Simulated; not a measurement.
# Run report: CoO, single-point calculation

The run: single-point calculation of CoO (I4mm, 2 atoms in the cell). Method and program: DFT PBE, scalar-relativistic, plane waves, PAW, PAW set soft_1, spin-polarised.

The structure derives from an entry of the Crystallography Open Database. Figures and captions count atoms from 1; the log counts them from 0 in places.

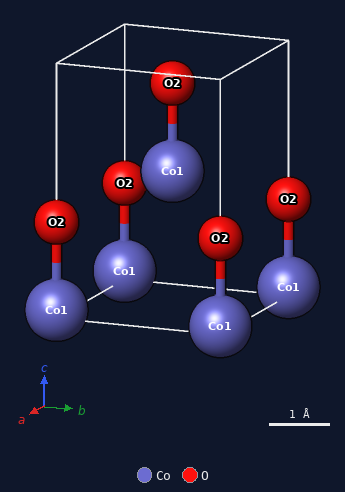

The input geometry (ball-and-stick view of the cell 2 times as large as that of the calculation, set on its symmetry axes, seen slightly off an axis; atoms are numbered from 1 in the order of the input). An atom can appear more than once, as a periodic image. Near neighbours in the periodic cell (some may lie outside the picture): Co has 1 O at 1.53 Å; O has 1 Co at 1.53 Å.

### Key numbers

| quantity | value |
| --- | --- |
| outcome | converged |
| space group (tolerance 0.01 Å) | I4mm (107) |
| electrons treated | 23 |
| free energy | −5690.5114 eV |
| Fermi energy | 13.583 eV |
| gap on the k-point mesh | none (metallic) |
| net moment of the cell | 2.67 μB |
| integrated absolute moment | 2.67 μB |
| pressure | 40.40 GPa |
| largest force (length of the vector) | 10.018 eV/Å |
| hardware | 2 threads of Arm Neoverse N1, 98 GiB of memory available, shared host |
| wall time | 4 min (CPU time 7.8 min) |
| peak memory | 1.4 GiB |

### Remarks

The electronic state found may not be the lowest one.

### Input file
```yaml
crystal:
  lattice:
    - [0.0, 2.1241477926, 2.2233454945]
    - [2.1241477926, 0.0, 2.2233454945]
    - [2.1241477926, 2.1241477926, 0.0]
  atoms:
    - { symbol: Co, position: [0.0332932243, 0.0332932243, -0.0332932243], spin: 2.74 }
    - { symbol: O, position: [0.3773625823, 0.3773625823, 0.6226374177], spin: 0.35 }
basis:
  ecutwfc: 520.0
kpoints:
  mp_grid: { grid: [18, 18, 18] }
hamiltonian:
  xc: pbe
  pseudopotentials: { kind: paw, paw: { folder: soft_1 } }
scf:
  occupations: { method: gaussian, width: 0.15 }
output:
  forces: true
  stress: true
  eigenvalues: true
  populations: true
  write_density: true
  write_potential: true
  elf: true
  volumetric_format: npy
magnetization:
  spin_polarized: true
```

Launched with:
```bash
dft run input.yaml --threads 2 --pin off --max-ram 4096MiB --backend cpu --events-out ev --progress --plain --runs-dir out
```

### Log
```
Engine: dft, aarch64-unknown-linux-gnu
Pseudopotentials: kind: paw
Pseudopotential: Co, paw, valence charge 17, recommended cutoff 420 eV (normal), [file]
Pseudopotential: O, paw, valence charge 6, recommended cutoff 420 eV (normal), [file]
Functional definition: PBE
  parameter kappa = 0.804
  parameter beta = 0.06672455060314922
  exchange = pbe_x(kappa = kappa, mu = beta*pi^2/3)
  correlation = pbe_c(beta = beta)
Crystal: 2 atoms, lattice volume = 20.063 Å³
Basis set: ecut = 520 eV, 533 PW (Γ), exchange–correlation on 48×48×48 points (8 copies of the dense FFT grid, shifted against one another)
Bands: 18, of which v1, the nominal top of the filled ones, is band 12 counted from 1 (11 counted from 0)
Symmetry: 8 space group operations
Space group: I4mm (ITA 107), of the structure as read, at distance tolerance 2.7e-5 Å
Magnetic group: BNS 107.227 (UNI 887), of the structure as read, at distance tolerance 2.7e-5 Å
k-points: 480 of 5832 (time reversal used)
Non-local potential: Co, projectors of the file, l = 0: 3, l = 1: 2, l = 2: 3, l = 3: 1
Non-local potential: O, projectors of the file, l = 0: 2, l = 1: 2, l = 2: 1
PAW form: soft (Blöchl's): semilocal exchange-correlation on the pseudo side does not see the compensation charge
PAW one-centre angular grid: Co, 590 points (default); XC on 64 Gauss nodes
PAW one-centre angular grid: O, 110 points (default); XC on 64 Gauss nodes
Initial density: superposition of atomic densities (chi_scale 0.1, normalization cell, long waves kept (reshape's long-wave potential 0.00 eV rms))
Starting moments: Σ|m| = 3.09 μB on 2 of 2 sites
Initial wavefunctions: pseudopotential atomic-orbital guess
Functional: x = pbe(κ = 0.804, μ = 0.2195149727645171), c = pbe(β = 0.06672455060314922)
SCF iter   1: F=—  HF=-5688.159703 eV  |F-HF|=—  |Δ(HF+E_count)|=         —  Δρ=2.69e-1 (↑1.11e-1 ↓2.69e-1)  dr2=7.27e0  dr2_m=5.57e0  M=0.995 μB ∫|m|=1.000 μB  β_m=0.30  ethr=3.10e-3  ⟨swp⟩=5.5  Hψ=76393  notcnv=0
Mixer restart at iter 1: flushing history
preconditioner: auto → none  [metal: Δε(μ)=0.001 eV  Ē_g=15.003 eV  σ=0.150 eV  W_gap=0.00  n_scr=8 (ndim 8)  ℏωp=32.1 eV  f_vac=0.000  D(μ)=3.50/eV (n_scr^D=58)  sad-step TF]
SCF iter   2: F=—  HF=-5688.943421 eV  |F-HF|=—  |Δ(HF+E_count)|=   7.84e-1  Δρ=1.57e-1 (↑8.86e-2 ↓1.57e-1)  dr2=1.75e0  dr2_m=2.54e0  M=1.058 μB ∫|m|=1.061 μB  β_m=0.52  ethr=3.10e-3  ⟨swp⟩=3.6  Hψ=41395  notcnv=0  defer=1339
SCF iter   3: F=—  HF=-5690.438260 eV  |F-HF|=—  |Δ(HF+E_count)|=    1.49e0  Δρ=1.05e-1 (↑2.50e-2 ↓1.05e-1)  dr2=1.23e0  dr2_m=7.06e-1  M=0.733 μB ∫|m|=0.737 μB  β_m=0.54  ethr=3.10e-3  ⟨swp⟩=2.0  Hψ=29394  notcnv=0  defer=1332
SCF iter   4: F=—  HF=-5690.427199 eV  |F-HF|=—  |Δ(HF+E_count)|=   1.11e-2  Δρ=4.71e-2 (↑4.71e-2 ↓1.23e-2)  dr2=1.56e-1  dr2_m=1.44e-1  M=0.386 μB ∫|m|=0.398 μB  β_m=0.54  ethr=3.10e-3  ⟨swp⟩=3.3  Hψ=34787  notcnv=0  defer=1336
SCF iter   5: F=—  HF=-5690.388285 eV  |F-HF|=—  |Δ(HF+E_count)|=   3.89e-2  Δρ=2.14e-2 (↑2.14e-2 ↓4.90e-3)  dr2=5.53e-2  dr2_m=2.28e-2  M=0.207 μB ∫|m|=0.219 μB  β_m=0.77  ethr=6.78e-4  ⟨swp⟩=2.5  Hψ=33483  notcnv=0  defer=1354
SCF iter   6: F=—  HF=-5690.494185 eV  |F-HF|=—  |Δ(HF+E_count)|=   1.06e-1  Δρ=1.42e-2 (↑1.42e-2 ↓5.01e-3)  dr2=1.42e-2  dr2_m=1.57e-2  M=0.129 μB ∫|m|=0.134 μB  β_m=0.81  ethr=2.41e-4  ⟨swp⟩=2.6  Hψ=27750  notcnv=0  defer=1355
SCF iter   7: F=—  HF=-5690.495198 eV  |F-HF|=—  |Δ(HF+E_count)|=   1.01e-3  Δρ=3.20e-3 (↑2.57e-3 ↓3.20e-3)  dr2=1.48e-3  dr2_m=1.16e-3  M=0.042 μB ∫|m|=0.043 μB  β_m=0.79  ethr=6.17e-5  ⟨swp⟩=2.7  Hψ=28761  notcnv=0  defer=1351
SCF iter   8: F=—  HF=-5690.495397 eV  |F-HF|=—  |Δ(HF+E_count)|=   2.00e-4  Δρ=1.48e-3 (↑1.48e-3 ↓1.27e-3)  dr2=1.00e-4  dr2_m=3.25e-4  M=0.027 μB ∫|m|=0.028 μB  β_m=0.90  ethr=6.44e-6  ⟨swp⟩=1.2  Hψ=24868  notcnv=0  defer=1289
SCF iter   9: F=—  HF=-5690.495631 eV  |F-HF|=—  |Δ(HF+E_count)|=   2.34e-4  Δρ=2.78e-4 (↑1.95e-4 ↓2.78e-4)  dr2=3.27e-6  dr2_m=9.51e-6  M=0.003 μB ∫|m|=0.004 μB  β_m=0.95  ethr=4.35e-7  ⟨swp⟩=2.0  Hψ=25862  notcnv=0  defer=1289
SCF iter  10: F=—  HF=-5690.495631 eV  |F-HF|=—  |Δ(HF+E_count)|=   5.86e-7  Δρ=1.53e-4 (↑1.53e-4 ↓8.72e-5)  dr2=5.80e-6  dr2_m=1.22e-6  M=0.002 μB ∫|m|=0.003 μB  β_m=0.97  ethr=1.42e-8  ⟨swp⟩=2.0  Hψ=28400  notcnv=0  defer=1289
SCF iter  11: F=—  HF=-5690.495632 eV  |F-HF|=—  |Δ(HF+E_count)|=   1.13e-6  Δρ=7.69e-5 (↑7.69e-5 ↓7.43e-5)  dr2=2.64e-6  dr2_m=1.08e-7  M=0.001 μB ∫|m|=0.001 μB  β_m=0.99  ethr=1.42e-8  ⟨swp⟩=2.0  Hψ=25485  notcnv=0  defer=1289
SCF iter  12: F=—  HF=-5690.495633 eV  |F-HF|=—  |Δ(HF+E_count)|=   7.84e-7  Δρ=8.81e-5 (↑8.81e-5 ↓7.39e-5)  dr2=3.11e-6  dr2_m=2.15e-8  M=0.000 μB ∫|m|=0.000 μB  β_m=0.71  ethr=1.15e-8  ⟨swp⟩=2.0  Hψ=27622  notcnv=0  defer=1289
SCF iter  13: F=—  HF=-5690.495632 eV  |F-HF|=—  |Δ(HF+E_count)|=   7.00e-7  Δρ=4.94e-5 (↑4.94e-5 ↓3.49e-5)  dr2=8.70e-7  dr2_m=1.54e-8  M=0.000 μB ∫|m|=0.000 μB  β_m=0.86  ethr=1.15e-8  ⟨swp⟩=1.1  Hψ=17735  notcnv=0  defer=1289
SCF iter  14: F=—  HF=-5690.495632 eV  |F-HF|=—  |Δ(HF+E_count)|=   2.31e-7  Δρ=1.19e-5 (↑1.19e-5 ↓3.97e-6)  dr2=2.44e-8  dr2_m=4.61e-9  M=0.000 μB ∫|m|=0.000 μB  β_m=0.87  ethr=3.78e-9  ⟨swp⟩=2.0  Hψ=19431  notcnv=0  defer=1289
SCF iter  15: F=—  HF=-5690.495632 eV  |F-HF|=—  |Δ(HF+E_count)|=   8.75e-9  Δρ=1.70e-6 (↑1.70e-6 ↓1.66e-6)  dr2=1.36e-9  dr2_m=3.67e-11  M=0.000 μB ∫|m|=0.000 μB  β_m=0.93  ethr=1.06e-10  ⟨swp⟩=2.6  Hψ=25640  notcnv=0  defer=1289
SCF iter  16: F=-5690.495632 eV  HF=-5690.495632 eV  |F-HF|=1.16e-10  |Δ(HF+E_count)|=  2.18e-10  Δρ=5.14e-7 (↑5.03e-7 ↓5.14e-7)  dr2=1.31e-10  dr2_m=8.57e-13  M=0.000 μB ∫|m|=0.000 μB  ethr=5.89e-12  ⟨swp⟩=10.0  Hψ=101212  notcnv=0
SCF 1 converged in 16 iterations: F = -5690.495632 eV  dr2 = 1.31e-10
  greatest PAW one-centre occupation: 1.002 electrons in one spin orbital (limit 2), on the Co atom at site 0 (counted from 0), in its partial waves of l = 1
Initial density: read from a saved state, or passed on in memory by an earlier SCF of this step, an earlier step, the calling program or the single point that the run made first
Starting moments: Σ|m| = 3.09 μB on 2 of 2 sites; this step starts from the density that it was given
Initial wavefunctions: those read from a saved state, or passed on in memory by an earlier step or the calling program
iter 1 solved again at ethr=1.00e-12 eV; its pass at ethr=4.35e-6 eV (dr2=1.31e-10 eV) is discarded
SCF iter   1: F=—  HF=-5690.495632 eV  |F-HF|=—  |Δ(HF+E_count)|=         —  Δρ=5.14e-7 (↑5.03e-7 ↓5.14e-7)  dr2=1.31e-10  dr2_m=8.57e-13  M=0.000 μB ∫|m|=0.000 μB  ethr=1.00e-12  ⟨swp⟩=1.0  Hψ=100506  notcnv=0
preconditioner: auto → none  [metal: Δε(μ)=0.000 eV  Ē_g=15.482 eV  σ=0.150 eV  W_gap=0.00  n_scr=8 (ndim 8)  ℏωp=32.1 eV  f_vac=0.000  D(μ)=2.03/eV (n_scr^D=26)]
SCF iter   2: F=—  HF=-5690.807122 eV  |F-HF|=—  |Δ(HF+E_count)|=   3.11e-1  Δρ=1.03e-1 (↑4.14e-2 ↓1.03e-1)  dr2=2.40e0  dr2_m=4.37e-1  M=1.365 μB ∫|m|=1.373 μB  ethr=4.35e-6  ⟨swp⟩=1.6  Hψ=105018  notcnv=0
SCF iter   3: F=—  HF=-5690.506408 eV  |F-HF|=—  |Δ(HF+E_count)|=   3.01e-1  Δρ=6.44e-3 (↑2.47e-3 ↓6.44e-3)  dr2=3.72e-3  dr2_m=2.36e-3  M=2.339 μB ∫|m|=2.340 μB  ethr=4.42e-6  ⟨swp⟩=1.4  Hψ=60017  notcnv=0
SCF iter   4: F=—  HF=-5690.511429 eV  |F-HF|=—  |Δ(HF+E_count)|=   5.02e-3  Δρ=2.20e-4 (↑1.20e-4 ↓2.20e-4)  dr2=3.53e-6  dr2_m=3.41e-6  M=2.665 μB ∫|m|=2.665 μB  ethr=4.35e-6  ⟨swp⟩=1.2  Hψ=57851  notcnv=0
SCF iter   5: F=-5690.511435 eV  HF=-5690.511435 eV  |F-HF|=3.96e-8  |Δ(HF+E_count)|=   6.12e-6  Δρ=1.49e-5 (↑1.49e-5 ↓8.24e-6)  dr2=3.46e-8  dr2_m=5.87e-9  M=2.669 μB ∫|m|=2.669 μB  ethr=4.35e-10  ⟨swp⟩=2.3  Hψ=52202  notcnv=0
this SCF's setup event announced max_iter 8: a cap that the engine derives, which gives way to 184 iterations because this look along open shells stands lower than the state that it set out from. From here on the SCF can send more iterations than it announced.
SCF iter   6: F=-5690.511435 eV  HF=-5690.511435 eV  |F-HF|=3.97e-8  |Δ(HF+E_count)|=  8.28e-11  Δρ=1.49e-5 (↑1.49e-5 ↓8.28e-6)  dr2=3.48e-8  dr2_m=5.91e-9  M=2.669 μB ∫|m|=2.669 μB  ethr=1.50e-10  ⟨swp⟩=1.4  Hψ=60863  notcnv=0
SCF 2 converged in 6 iterations: F = -5690.511435 eV  dr2 = 3.48e-8
  greatest PAW one-centre occupation: 1.004 electrons in one spin orbital (limit 2), on the Co atom at site 0 (counted from 0), in its partial waves of l = 1
iter 1 solved again at ethr=1.51e-10 eV; its pass at ethr=3.10e-3 eV (dr2=3.48e-8 eV) is discarded
SCF iter   1: F=—  HF=-5690.511435 eV  |F-HF|=—  |Δ(HF+E_count)|=         —  Δρ=1.49e-5 (↑1.49e-5 ↓8.28e-6)  dr2=3.48e-8  dr2_m=5.92e-9  M=2.669 μB ∫|m|=2.669 μB  β_m=0.30  ethr=1.51e-10  ⟨swp⟩=1.0  Hψ=80300  notcnv=0
preconditioner: auto → none  [metal: Δε(μ)=0.001 eV  Ē_g=15.635 eV  σ=0.150 eV  W_gap=0.01  n_scr=8 (ndim 8)  ℏωp=32.1 eV  f_vac=0.000  D(μ)=2.65/eV (n_scr^D=50)]
SCF iter   2: F=-5690.511435 eV  HF=-5690.511435 eV  |F-HF|=2.64e-8  |Δ(HF+E_count)|=   5.17e-9  Δρ=1.71e-5 (↑7.13e-6 ↓1.71e-5)  dr2=4.95e-8  dr2_m=1.79e-8  M=2.669 μB ∫|m|=2.669 μB  ethr=1.51e-10  ⟨swp⟩=7.8  Hψ=96769  notcnv=0
SCF 3 converged in 2 iterations: F = -5690.511435 eV  dr2 = 4.95e-8
SCF converged after 2 iterations
Magnetization: 2.6688 μB (12.8344 up, 10.1656 down)
Absolute magnetization: 2.6692 μB (∫|ρ↑−ρ↓|, with the PAW one-centre terms)
Spin contamination: 0.0084 ħ² per cell (⟨S²⟩ above its minimum at these occupations)
Per-site moments (μB) at R_I (Å): [(1.785745851218227, 0.6311126719464664), (0.3249005950367118, 0.6311126719464664)]
Free energy (F): -5690.511435 eV
Harris-Foulkes:  -5690.511435 eV  (|F-HF|=2.64e-8)
Internal energy: -5690.481650 eV  (E = F + TS)
E sigma→0 (E₀):  -5690.496543 eV
Entropy (-TS):   -0.029784 eV (-14.892 meV/atom)
Fermi energy:    13.583007 eV
--- Per-component energies (eV) ---
  E_band       = -322.922437
  E_kinetic    = 460.547855
  E_local      = -3469.675738  (includes V_loc(G=0)·N_el)
  E_nonlocal   = 498.262467
  E_hartree    = 1501.995987
  E_xc         = -161.554462
  E_vxc        = -207.057807  (∫ρ·V_xc dr)
  E_paw        = -1741.137322  (= ΣΔE_a)
  E_vpaw       = -608.978552  (= ΣTr[D̂ρ^β])
  E_aug_tail   = 0.000143  (compensation charges beyond the density's cutoff)
  E_ewald      = -2778.920581
  E_smearing   = -0.029784  (= −TS)
  E_closure    = 0.000000  (closes the sum)
  Σ components = -5690.511435   (vs F -5690.511435, Δ=0.00e0)
--- Forces (eV/Å), atoms counted from 1 ---
  atom   1  Co    -0.00000000     0.00000000   -10.01770795
  atom   2  O      0.00000000     0.00000000    10.01767351
  max |Σ_I F_I| component: 3.44e-5 eV/Å
--- Stress (GPa, compression-positive) ---
       -4.557180       0.000000       0.000000
        0.000000      -4.557180       0.000000
        0.000000       0.000000     130.304225
  P = ⅓ Tr σ = 40.3966 GPa (403.966 kbar)
--- Band table (eV; the first three rows and the last of 960) ---
  k-point 0 ↑: bands = ["-83.1937", "-47.1149", "-46.1928", "-46.1928", "-7.7096", "6.0089", "7.1690", "7.1690", "10.7334", "10.9260", "12.9461", "12.9461", "13.0604", "14.9158", "28.4035", "29.3238", "29.3238", "32.1402"]
  k-point 1 ↑: bands = ["-83.1936", "-47.1154", "-46.1936", "-46.1930", "-7.6851", "5.9806", "7.1403", "7.1751", "10.7363", "10.9041", "12.5887", "12.9668", "13.4372", "14.9575", "28.1588", "29.0705", "29.3229", "32.6343"]
  k-point 2 ↑: bands = ["-83.1933", "-47.1168", "-46.1959", "-46.1933", "-7.6141", "5.8947", "7.0635", "7.1908", "10.7426", "10.8509", "12.2444", "13.0180", "13.7916", "15.1283", "27.2199", "29.0926", "29.2897", "32.3493"]
  k-point 479 ↓: bands = ["-80.6370", "-44.5329", "-43.7928", "-43.7928", "-6.0992", "6.7004", "8.8619", "8.8619", "11.3541", "12.0207", "13.4708", "13.4708", "13.8215", "18.9433", "25.4734", "25.6977", "29.5921", "29.5921"]
--- Löwdin populations: 2 sites ---
  site symbol       q [e]    m [muB]
     0     Co     16.0066     2.1580
     1      O      6.8430     0.5008
  spilling = 0.006537 (of n_electrons = 23.000000)
```

### File populations.tsv
```
# site	symbol	l	j	q_up	q_dn
# orbitals = lowdin
# n_electrons = 23.000000
# spilling = 0.006537
0	Co	0_3S	-	0.999322	0.999183
0	Co	0_4S	-	0.260500	0.221164
0	Co	1_3P	-	2.996405	2.993335
0	Co	2_3D	-	4.826072	2.710664
1	O	0_2S	-	0.932278	0.894542
1	O	1_2P	-	2.739647	2.276543
```

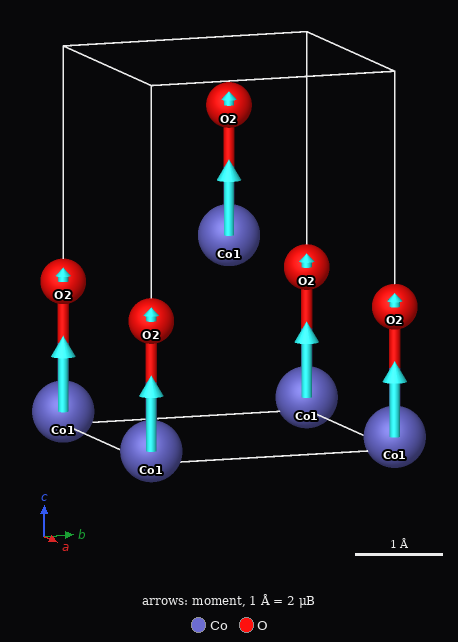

Magnetic moments of the sites as teal arrows (ball-and-stick view of the cell 2 times as large as that of the calculation, set on its symmetry axes, seen slightly off an axis; atoms are numbered from 1 in the order of the input); small moments hardly show. The run is collinear, so the axis drawn is arbitrary. Site moments: Co1 (1.79 μB); O2 (0.32 μB). They are counted near the atoms and needn't add up to the moment of the cell.

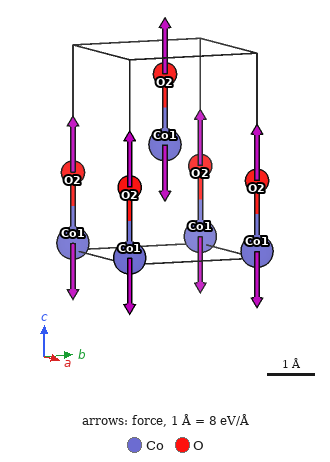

Forces on the atoms as pink arrows (ball-and-stick view of the cell 2 times as large as that of the calculation, set on its symmetry axes, seen slightly off an axis; atoms are numbered from 1 in the order of the input). The largest act on Co1 (10.02 eV/Å); O2 (10.02 eV/Å). The geometry is not a stationary point of this energy.

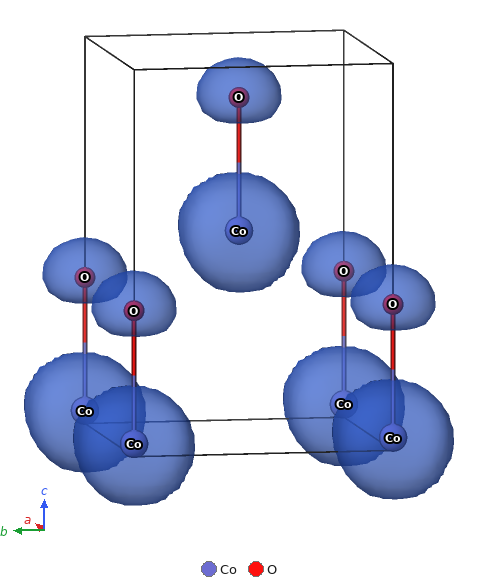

Isosurface of the spin density at +0.3 e/Å³ (blue), seen at an oblique angle. Sticks mark near contacts. The outline is the cell set on symmetry axes. The cell of the calculation (2 atoms) carries 2.7 μB net. In a PAW calculation such maps are meaningful between the atoms, not at the nuclei.

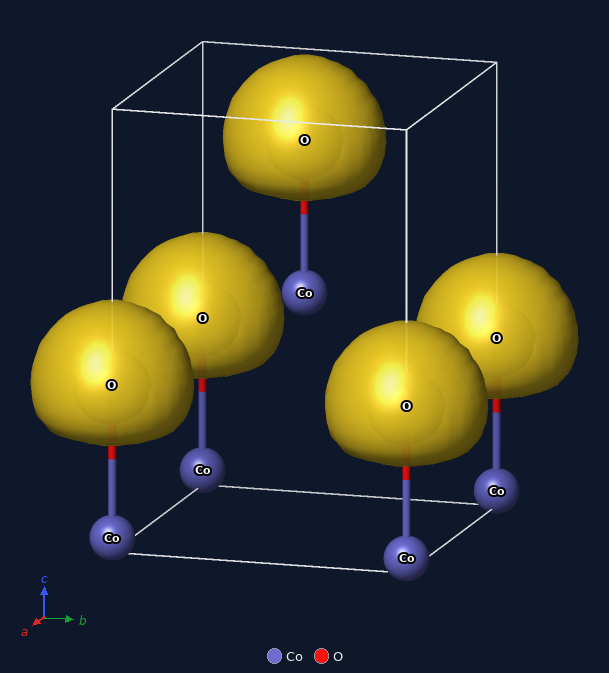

Isosurface of the ELF at 0.7 (yellow), seen slightly off an axis. Only the valence region is drawn (cores and ρ < 0.01 e/Å³ removed). Sticks mark near contacts. The outline is the cell set on symmetry axes. Along the contacts the grid gives the following. Co–O (1.53 Å): the ELF is about 0.35 at the midpoint (no shared pair; the contact is polar).
